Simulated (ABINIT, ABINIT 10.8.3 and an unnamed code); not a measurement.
# Do two plane-wave codes agree on KRb2InF6 (Fm-3m)?

Aim: repeat a many-body step on KRb2InF6 (Fm-3m) in a second program.

Method: LDA and many-body steps on it, plane waves, in ABINIT 10.8.3 and the unnamed code.

### 1. Starting point

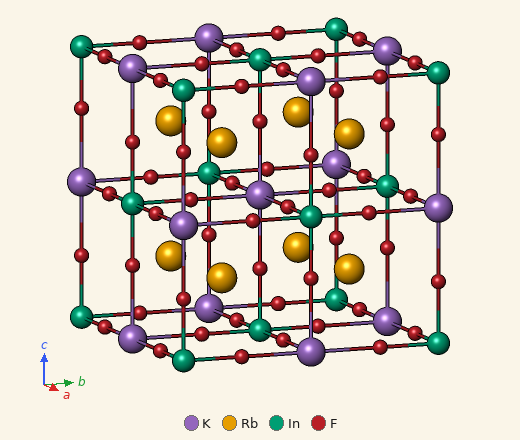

Start, viewed slightly off an axis; potassium purple, rubidium orange, indium teal, fluorine red. This picture shows the conventional cell, with its axes. Some periodic images of atoms are drawn too.

The cell and positions come from the Crystallography Open Database and are kept as given unless a step says otherwise.

### 2. Empty states on the mesh, 2×2×2 mesh, 472 bands

This step: ABINIT 10.8.3; DFT, LDA, plane waves, norm-conserving pseudopotentials.

The sums over transitions need many empty states on a uniform mesh; this step solves for them.

Input file run.abi:

```
acell 3*1.0 Angstrom
rprim 
  -0.000000000000 4.545515000000 4.545515000000
  4.545515000000 -0.000000000000 4.545515000000
  4.545515000000 4.545515000000 -0.000000000000
ntypat 4
znucl 19 37 49 9
natom 10
typat 1 2 2 3 4 4 4 4 4 4
xred 
  0.500000000000 0.500000000000 0.500000000000
  0.250000000000 0.250000000000 0.250000000000
  0.750000000000 0.750000000000 0.750000000000
  0.000000000000 -0.000000000000 -0.000000000000
  0.228000000000 0.228000000000 0.772000000000
  0.772000000000 0.772000000000 0.228000000000
  0.772000000000 0.228000000000 0.228000000000
  0.228000000000 0.772000000000 0.772000000000
  0.228000000000 0.772000000000 0.228000000000
  0.772000000000 0.228000000000 0.772000000000
pp_dirpath "pseudos"
pseudos "K.upf, Rb.upf, In.upf, F.upf"
ecut 36
ngkpt 2 2 2
nshiftk 1
shiftk 0 0 0
kptopt 1
chksymbreak 0
iscf -2
irdden 1
istwfk *1
nband 472
nbdbuf 42
tolwfr 1e-09
nstep 60
prtvol 0
indata_prefix "in"
outdata_prefix "out"
tmpdata_prefix "tmp"
```

On the command line:

```bash
> OMP_NUM_THREADS=2 mpirun -n 3 abinit run.abi > log
```

Numbers of over 12 decimals in the logs are rounded to 6 here.

Output:

```text
.Version 10.8.3 of ABINIT. v10.8.2 released Aug 2026.

 Symmetries : space group Fm -3 m (#225); Bravais cF (face-center cubic)
[... echo of the input left out ...]
== DATASET  1 ==================================================================
-   mpi_nproc: 3, omp_nthreads: 2 (-1 if OMP is not activated)

--- !DatasetInfo
iteration_state: {dtset: 1, }
dimensions: {natom: 10, nkpt: 3, mband: 472, nsppol: 1, nspinor: 1, nspden: 1, mpw: 13107, }
cutoff_energies: {ecut:  36.0, pawecutdg:  -1.0, }
[...]
3.46560    3.46562    3.46568    3.47604    3.47622    3.49701    3.49716    3.49746
   3.50732    3.50945    3.51467    3.51925    3.52262    3.53140    3.53614    3.53994
 prteigrs : prtvol=0 or 1, do not print more k-points.

== END DATASET(S) ==============================================================
================================================================================

 -outvars: echo values of variables after computation  --------
            nband         472
             nkpt           3
          spgroup         225
 [... the other variables as echoed above ...]

 Calculation completed.
```

It took 7.5 min on 3 MPI ranks of Intel Xeon 6975P-C (Granite Rapids), shared host; peak memory 0.81 GiB.

This step gave:

```yaml
gap: 5.266 eV
k_of_the_valence_top: 0.5, 0, 0
k_of_the_conduction_bottom: 0, 0, 0
least_direct_gap: 5.358 eV
k_points_computed: 3
lowest_point_of_the_top_converged_band_above_the_valence_top: 90.6147 eV
```

On this mesh the gap is 5.266 eV.

The density comes from a self-consistent run that is not shown.

### 3. Screening, 2×2×2 mesh, 202 bands, screening to 141.5 eV

The RPA dielectric matrix is built and inverted for each q.

This step: RPA screening on LDA, plane waves, norm-conserving pseudopotentials.

Changes to run.abi since step 2:

```diff
@@ -28,10 +28,11 @@
 chksymbreak 0
-iscf -2
-irdden 1
 istwfk *1
-nband 472
-nbdbuf 42
-tolwfr 1e-09
-nstep 60
-prtvol 0
+occopt 1
+irdwfk 1
+optdriver 3
+nband 202
+ecuteps 5.2
+inclvkb 2
+awtr 1
+symchi 1
 indata_prefix "in"
```

On the command line:

```bash
> OMP_NUM_THREADS=1 mpirun -n 8 abinit run.abi > log
```

Output:

```text
.Version 10.8.3 of ABINIT. v10.8.2 released Aug 2026.

 Symmetries : space group Fm -3 m (#225); Bravais cF (face-center cubic)
[... echo of the input left out ...]
== DATASET  1 ==================================================================
-   mpi_nproc: 8, omp_nthreads: 1 (-1 if OMP is not activated)

--- !DatasetInfo
iteration_state: {dtset: 1, }
dimensions: {natom: 10, nkpt: 3, mband: 202, nsppol: 1, nspinor: 1, nspden: 1, mpw: 13107, }
cutoff_energies: {ecut:  36.0, pawecutdg:  -1.0, }
electrons: {nelect:   9.00000000E+01, charge:   0.00000000E+00, occopt:   1.00000000E+00, tsmear:   1.00000000E-02, }

 SCREENING: Calculation of the susceptibility and dielectric matrices

 Based on a program developped by R.W. Godby, V. Olevano, G. Onida, and L. Reining.
 Incorporated in ABINIT by V. Olevano, G.-M. Rignanese, and M. Torrent.
.Using double precision arithmetic ; gwpc =  8

[... cell and pseudopotentials left out ...]
--------------------------------------------------------------------------------

 ==== K-mesh for the wavefunctions ====
 Number of points in the irreducible wedge :     3
[... list of points left out ...]
 Together with 48 symmetry operations and time-reversal symmetry
 yields     8 points in the full Brillouin Zone.

 ==== Q-mesh for the screening function ====
 Number of points in the irreducible wedge :     3
[... list of points left out ...]
 Together with 48 symmetry operations and time-reversal symmetry
 yields     8 points in the full Brillouin Zone.

 setmesh: FFT mesh size selected  =    45x   45x   45
          total number of points  =        91125

 vcoul_init : cutoff-mode = AUXILIARY_FUNCTION
 q-points for optical limit:   1
     1)      0.000010    0.000020    0.000030

- screening: taking advantage of time-reversal symmetry
- Maximum band index for partially occupied states nbvw = 45
- Remaining bands to be divided among processors   nbcw = 157
- Number of bands treated by each node ~19

 Number of electrons calculated from density =   90.0000; Expected =   90.0000
 average of density, n =  0.071001
 r_s =    1.4981
 omega_plasma =   25.7033 [eV]

 calculating chi0 at frequencies [eV] :
  1    0.000000E+00    0.000000E+00
  2    0.000000E+00    2.570330E+01

--------------------------------------------------------------------------------
  q-point number  1        q = ( 0.000000, 0.000000, 0.000000) [r.l.u.]
--------------------------------------------------------------------------------
[... chi0 elements left out ...]
 For q-point:  0.000010 0.000020 0.000030
  dielectric constant =   2.0731
  dielectric constant without local fields =   2.2823

  Average fulfillment of the sum rule on Im[epsilon] for q-point    1 :     46.38  [%]
[... wings left out ...]
  q-point number  2        q = ( 0.500000, 0.000000, 0.000000) [r.l.u.]
--------------------------------------------------------------------------------
[... chi0 elements left out ...]
  Average fulfillment of the sum rule on Im[epsilon] for q-point    2 :     50.97  [%]

 [... 1 further q-points ...]
```

Wall time 71 s (8 MPI ranks); peak memory 4.7 GiB; 9.4 min of CPU time.

Numbers from this step:

```
ε∞ with local fields, on this mesh, along the program's q direction : 2.073
the same without local fields                                       : 2.282
plasma frequency                                                    : 25.70 eV
plane waves in the screening matrix                                 : 725
```

Local fields lower ε∞ by 9 %. On a Γ-centred mesh this coarse the value itself is usually too large, while a short band sum pulls it down.

### 4. ABINIT, norm-conserving, Godby-Needs plasmon pole

The self-energy is evaluated for the states that the input lists, and the levels follow from it, in one-shot runs by the linearised quasiparticle equation.

This step: G0W0 on LDA, plane waves, norm-conserving pseudopotentials.

Changes to run.abi since step 3:

```diff
@@ -31,8 +31,17 @@
 irdwfk 1
-optdriver 3
+optdriver 4
 nband 202
+gwcalctyp 0
+ecutsigx 36
+symsigma 1
+nkptgw 2
+kptgw 
+  0.5000000000 0.0000000000 0.0000000000
+  0.0000000000 0.0000000000 0.0000000000
+bdgw 
+  44 47
+  43 48
 ecuteps 5.2
-inclvkb 2
-awtr 1
-symchi 1
+irdscr 1
+ppmodel 1
 indata_prefix "in"
```

Output:

```text
.Version 10.8.3 of ABINIT. v10.8.2 released Aug 2026.

 Symmetries : space group Fm -3 m (#225); Bravais cF (face-center cubic)
[... echo of the input left out ...]
== DATASET  1 ==================================================================
-   mpi_nproc: 8, omp_nthreads: 1 (-1 if OMP is not activated)

--- !DatasetInfo
iteration_state: {dtset: 1, }
dimensions: {natom: 10, nkpt: 3, mband: 202, nsppol: 1, nspinor: 1, nspden: 1, mpw: 13107, }
cutoff_energies: {ecut:  36.0, pawecutdg:  -1.0, }
electrons: {nelect:   9.00000000E+01, charge:   0.00000000E+00, occopt:   1.00000000E+00, tsmear:   1.00000000E-02, }

 SIGMA: Calculation of the GW corrections

 Based on a program developped by R.W. Godby, V. Olevano, G. Onida, and L. Reining.
 Incorporated in ABINIT by V. Olevano, G.-M. Rignanese, and M. Torrent.
.Using double precision arithmetic ; gwpc =  8

[... cell and pseudopotentials left out ...]
--------------------------------------------------------------------------------

 ==== K-mesh for the wavefunctions ====
 Number of points in the irreducible wedge :     3
[... list of points left out ...]
 Together with 48 symmetry operations and time-reversal symmetry
 yields     8 points in the full Brillouin Zone.

 ==== Q-mesh for screening function ====
 Number of points in the irreducible wedge :     3
[... list of points left out ...]
 Together with 48 symmetry operations and time-reversal symmetry
 yields     8 points in the full Brillouin Zone.

 vcoul_init : cutoff-mode = AUXILIARY_FUNCTION
 q-points for optical limit:   1
     1)      0.000010    0.000020    0.000030
 setmesh: FFT mesh size selected  =    72x   72x   72
          total number of points  =       373248

 Number of electrons calculated from density =   90.0000; Expected =   90.0000
 average of density, n =  0.071001
 r_s =    1.4981
 omega_plasma =   25.7033 [eV]

 === KS Band Gaps ===
  >>>> For spin  1
   Minimum direct gap =   5.3583 [eV], located at k-point      :   0.0000  0.0000  0.0000
   Fundamental gap    =   5.2661 [eV], Top of valence bands at :   0.5000  0.0000  0.0000
                                       Bottom of conduction at :   0.0000  0.0000  0.0000
 SIGMA fundamental parameters:
 PLASMON POLE MODEL  1
 number of plane-waves for SigmaX                13107
 number of plane-waves for SigmaC and W            725
 number of plane-waves for wavefunctions         13107
 number of bands                                   202
 number of independent spin polarizations            1
 number of spinorial components                      1
 number of k-points in IBZ                           3
 number of q-points in IBZ                           3
 number of symmetry operations                      48
 number of k-points in BZ                            8
 number of q-points in BZ                            8
 number of frequencies for dSigma/dE                 9
 frequency step for dSigma/dE [eV]                0.25
 number of omega for Sigma on real axis              0
 max omega for Sigma on real axis  [eV]           0.00
 zcut for avoiding poles [eV]                     0.10

 EPSILON^-1 parameters (SCR file):
 dimension of the eps^-1 matrix on file            725
 dimension of the eps^-1 matrix used               725
 number of plane-waves for wavefunctions         13107
 number of bands                                   202
 number of q-points in IBZ                           3
 number of frequencies                               2
 number of real frequencies                          1
 number of imag frequencies                          1

 matrix elements of self-energy operator (all in [eV])

 Perturbative Calculation

--- !SelfEnergy_ee
iteration_state: {dtset: 1, }
kpoint     : [   0.500,    0.000,    0.000, ]
spin       : 1
KS_gap     :    6.662
QP_gap     :   10.776
Delta_QP_KS:    4.114
data: !SigmaeeData |
     Band     E0 <VxcDFT>   SigX SigC(E0)      Z dSigC/dE  Sig(E)    E-E0       E
       44  -1.439 -23.263 -30.029   4.898   0.811  -0.233 -24.778  -1.515  -2.955
       45  -1.439 -23.263 -30.029   4.898   0.811  -0.233 -24.778  -1.515  -2.955
       46   5.222 -15.623 -10.574  -2.058   0.869  -0.151 -13.024   2.599   7.821
       47   6.491 -10.257  -5.455  -2.461   0.889  -0.125  -8.176   2.081   8.572

--- !SelfEnergy_ee
iteration_state: {dtset: 1, }
kpoint     : [   0.000,    0.000,    0.000, ]
spin       : 1
KS_gap     :    5.358
QP_gap     :    9.229
Delta_QP_KS:    3.870
data: !SigmaeeData |
     Band     E0 <VxcDFT>   SigX SigC(E0)      Z dSigC/dE  Sig(E)    E-E0       E
       43  -1.531 -22.100 -29.597   5.353   0.802  -0.248 -23.818  -1.718  -3.250
       44  -1.531 -22.100 -29.597   5.353   0.802  -0.248 -23.818  -1.718  -3.250
       45  -1.531 -22.100 -29.597   5.353   0.802  -0.248 -23.818  -1.718  -3.250
       46   3.827 -11.717  -6.952  -2.336   0.886  -0.129  -9.564   2.152   5.979
       47   7.409  -8.254  -3.378  -2.505   0.901  -0.110  -6.117   2.137   9.546
       48   7.409  -8.254  -3.378  -2.505   0.901  -0.110  -6.117   2.137   9.546

== END DATASET(S) ==============================================================
================================================================================

 -outvars: echo values of variables after computation  --------
           etotal      0.0000000000E+00
            nband         202
             nkpt           3
          spgroup         225
 [... the other variables as echoed above ...]

 Calculation completed.
```

Run time: 32 s. Hardware: 8 MPI ranks; peak memory 3.6 GiB.

This step gave:

```yaml
g0w0_gap_on_the_points_computed: 8.934 eV
starting_gap_on_the_mesh: 5.266 eV
k_of_the_valence_top: 0.5, 0, 0
k_of_the_conduction_bottom: 0, 0, 0
z_at_the_valence_top: 0.811
z_at_the_conduction_bottom: 0.886
least_direct_g0w0_gap_on_the_computed_points: 9.229 eV
```

The gap on the mesh goes from 5.27 eV to 8.93 eV, a correction of +3.67 eV.

### 5. Screening, 2×2×2 mesh, 202 bands, screening to 141.5 eV

This step: RPA screening on LDA, plane waves, norm-conserving pseudopotentials.

Changes to run.abi since step 4:

```diff
@@ -31,17 +31,14 @@
 irdwfk 1
-optdriver 4
+optdriver 3
 nband 202
-gwcalctyp 0
-ecutsigx 36
-symsigma 1
-nkptgw 2
-kptgw 
-  0.5000000000 0.0000000000 0.0000000000
-  0.0000000000 0.0000000000 0.0000000000
-bdgw 
-  44 47
-  43 48
 ecuteps 5.2
-irdscr 1
-ppmodel 1
+inclvkb 2
+awtr 1
+symchi 1
+gwcalctyp 2
+nfreqre 16
+freqremax 40 eV
+nfreqim 8
+spmeth 1
+nomegasf 120
 indata_prefix "in"
```

Output:

```text
.Version 10.8.3 of ABINIT. v10.8.2 released Aug 2026.

 Symmetries : space group Fm -3 m (#225); Bravais cF (face-center cubic)
[... echo of the input left out ...]
== DATASET  1 ==================================================================
-   mpi_nproc: 8, omp_nthreads: 1 (-1 if OMP is not activated)

--- !DatasetInfo
iteration_state: {dtset: 1, }
dimensions: {natom: 10, nkpt: 3, mband: 202, nsppol: 1, nspinor: 1, nspden: 1, mpw: 13107, }
cutoff_energies: {ecut:  36.0, pawecutdg:  -1.0, }
electrons: {nelect:   9.00000000E+01, charge:   0.00000000E+00, occopt:   1.00000000E+00, tsmear:   1.00000000E-02, }

 SCREENING: Calculation of the susceptibility and dielectric matrices

 Based on a program developped by R.W. Godby, V. Olevano, G. Onida, and L. Reining.
 Incorporated in ABINIT by V. Olevano, G.-M. Rignanese, and M. Torrent.
.Using double precision arithmetic ; gwpc =  8

[... cell and pseudopotentials left out ...]
--------------------------------------------------------------------------------

 ==== K-mesh for the wavefunctions ====
 Number of points in the irreducible wedge :     3
[... list of points left out ...]
 Together with 48 symmetry operations and time-reversal symmetry
 yields     8 points in the full Brillouin Zone.

 ==== Q-mesh for the screening function ====
 Number of points in the irreducible wedge :     3
[... list of points left out ...]
 Together with 48 symmetry operations and time-reversal symmetry
 yields     8 points in the full Brillouin Zone.

 setmesh: FFT mesh size selected  =    45x   45x   45
          total number of points  =        91125

 vcoul_init : cutoff-mode = AUXILIARY_FUNCTION
 q-points for optical limit:   1
     1)      0.000010    0.000020    0.000030

- screening: taking advantage of time-reversal symmetry
- Maximum band index for partially occupied states nbvw = 45
- Remaining bands to be divided among processors   nbcw = 157
- Number of bands treated by each node ~19

 Number of electrons calculated from density =   90.0000; Expected =   90.0000
 average of density, n =  0.071001
 r_s =    1.4981
 omega_plasma =   25.7033 [eV]

 calculating chi0 at frequencies [eV] :
  1    0.000000E+00    0.000000E+00
  2    2.666667E+00    0.000000E+00
  3    5.333333E+00    0.000000E+00
[...]
23    0.000000E+00    6.546184E+01
 24    0.000000E+00    9.217098E+01

--------------------------------------------------------------------------------
  q-point number  1        q = ( 0.000000, 0.000000, 0.000000) [r.l.u.]
--------------------------------------------------------------------------------
[... chi0 elements left out ...]
  [... further frequencies ...]

 No. of calculated frequencies >  15, stop printing
 For q-point:  0.000010 0.000020 0.000030
  dielectric constant =   2.0778
  dielectric constant without local fields =   2.2881

  Average fulfillment of the sum rule on Im[epsilon] for q-point    1 :     46.39  [%]
[... wings left out ...]
  q-point number  2        q = ( 0.500000, 0.000000, 0.000000) [r.l.u.]
--------------------------------------------------------------------------------
[... chi0 elements left out ...]
  [... further frequencies ...]

 No. of calculated frequencies >  15, stop printing
  Average fulfillment of the sum rule on Im[epsilon] for q-point    2 :     50.97  [%]

 [... 1 further q-points ...]
```

It took 2.3 min on 8 MPI ranks; peak memory 12 GiB; 18 min of CPU time.

Numbers from this step:

| Quantity | Value |
| --- | --- |
| ε∞ with local fields, on this mesh, along the program's q direction | 2.078 |
| the same without local fields | 2.288 |
| plasma frequency | 25.70 eV |
| plane waves in the screening matrix | 725 |

(Part 1 of 3 ends here.)

[Paths, hosts, dates, memory and timing lines, banners, echoed tables and standing remarks are left out of the program output.]

[Logs are printed without paths, hosts, clocks, repeated set-up lines and the standing remarks that a program may print on its own settings, such as how far it seeks lower states.]

[Runs of the session that timed out or met a known fault of the program may be left out.]

[Hosts, paths, dates, database ids (printed as entryN), source tags and the programs' standing remarks are cut or masked in the printed files.]

[G0W0 gaps are taken among the corrected bands and points alone; a level outside them can change the order at an edge.]

[Where the unnamed code stands beside ABINIT at settings called matched, ABINIT's density can come from a denser mesh and the files from another edition; pairs whose starting gaps differed by over 0.03 eV were left out, so agreement reads better than it is.]
